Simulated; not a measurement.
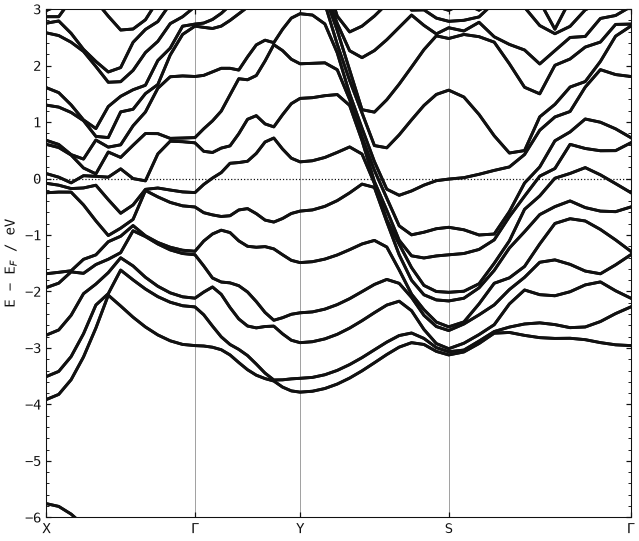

Band structure. Energies are counted from the Fermi level.

> Which of these calculations gave it?
A. LaP (slab), 2 atoms in the cell, square type, in a field of -0.2 V/Å along the normal; PBE+D3(BJ)
B. LuSeI (slab), 3 atoms in the cell, 1T type, in a field of 0.2 V/Å along the normal; PBE+D3(BJ)
C. a (110) slab cut from LiPb (Pm-3m), ended by LiPb planes, 10 atoms in the cell; PBEsol+SOC

C. A metal: 8 spinor bands cross the Fermi level along this path (the two partners of a degenerate pair count as two). At Γ the nearest levels lie 0.25 eV below and 0.63 eV above the Fermi level.

DFT PBEsol, spin-orbit coupling, plane waves, PAW, 10×7×1 k mesh, 420 eV cutoff, Gaussian smearing of 0.1 eV.

Run times: 3 timed runs behind this (inputs of 2 to 10 atoms) took 15 s to 26 min of wall time each, on 2 threads of various Arm Neoverse processors. The hosts were shared with other jobs. The program was a development build.
